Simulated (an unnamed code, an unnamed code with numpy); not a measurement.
# LiF (Griceite): Seebeck coefficient, 300 K against p-type doping, fitted and tested on a withheld row

System: LiF (Griceite), 1 Li and 1 F in the cell, space group Fm-3m. Cell as run: a = 2.848, b = 2.848, c = 2.848 Å, angles 60.0, 60.0, 60.0°, 2 atoms. From the study “Carriers in LiF (Griceite)”.

Method: DFT LDA, scalar-relativistic, plane waves, PAW (unnamed code). Settings shared by all rows: cutoff 420 eV, Gaussian occupations. Semilocal functionals usually give gaps that are too small, and light masses that are too light along with them. The cell is held at the given size, where this functional leaves a pressure of -6.5 GPa; gaps, masses and elastic constants belong to that cell.

Boltzmann transport in rigid bands with a constant relaxation time, without phonon drag. Mean of the diagonal.

Results; the value marked ? is withheld:

```csv
p-type doping (cm⁻³),"Seebeck coefficient, 300 K (μV/K)"
1.000e17,1045.8
1.000e18,847.4
3.000e18,752.7
1.000e19,649.0
3.000e19,554.4
1.000e20,450.9
3.000e20,?
1.000e21,255.4
```

**Question.** Fit the rows given and predict the Seebeck coefficient, 300 K at p-type doping = 3.000e20 cm⁻³.

**Law.** For a non-degenerate semiconductor the Seebeck coefficient moves by (k/e) ln 10 = 198 μV/K for each decade of carriers, a straight line in log10 n. Only rows with |S| over 200 μV/K (a picked bound, near the onset of degeneracy) and past any maximum of |S| are used. In symbols, S = c0 + c1 log10 n, with Seebeck coefficient, 300 K in μV/K.

**Fit.** Least squares on 7 rows: the means are 18.9934 for log10 n and 650.8 for the value; the sums about the means are Sxx = 10.5008 and Sxy = -2076.58. So c1 = Sxy/Sxx = -197.755 and c0 = 650.8 − c1 × 18.9934 = 4406.84.

```
p-type doping (cm⁻³)  log10 n  computed      fit  computed − fit
            1.000e17       17    1045.8  1045.01            0.79
            1.000e18       18     847.4   847.25            0.15
            3.000e18   18.477     752.7   752.92           -0.22
            1.000e19       19     649.0   649.50           -0.50
            3.000e19   19.477     554.4   555.17           -0.77
            1.000e20       20     450.9   451.74           -0.84
            1.000e21       21     255.4   253.99            1.41
```

The slope is -198 μV/K a decade, 100 % of the non-degenerate 198.

**Prediction.** At p-type doping = 3.000e20 cm⁻³, log10 n = 20.477, so the law predicts 357.41 μV/K. The computed value is 356.9 μV/K, 0.51 below the prediction (0.1 % of it). The row lies between fitted rows, so this is an interpolation. The miss is smaller than the rms residual of the fit, 0.78.

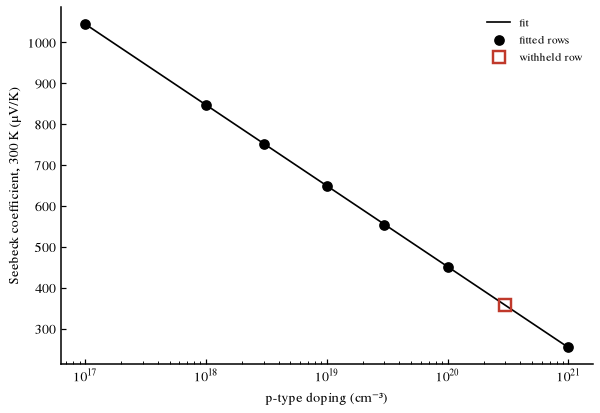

The rows, the fitted law and the withheld row.

Measured cost of this study's runs, whether or not they are used above (unnamed code, LDA, LiF, 2 atoms, cutoff 420 eV), all on 4 threads of Intel Xeon 6975P-C (Granite Rapids), shared host:

| run | k-mesh | dense mesh | runs | wall time |
| --- | --- | --- | --- | --- |
| SCF | 8×8×8 | – | 1 | 0.99 s |
| SCF | 10×10×10 | – | 1 | 0.21 s |
| SCF, dense-mesh levels and bands, from a saved state | 10×10×10 | 22×22×22 | 1 | 0.5 s |
| SCF and states at listed k-points, from a saved state | 10×10×10 | – | 3 | 0.22 to 0.28 s each |

Each time is that of one step. Some steps read the files of earlier runs, which need not all be listed here.

[Launcher and loader lines and one remark on files are left out of these logs.]

[Logs are printed without paths, hosts, clocks, repeated set-up lines and the standing remarks that a program may print on its own settings, such as how far it seeks lower states.]

[Hosts, paths, dates, database ids (printed as entryN), source tags and the programs' standing remarks are cut or masked in the printed files.]
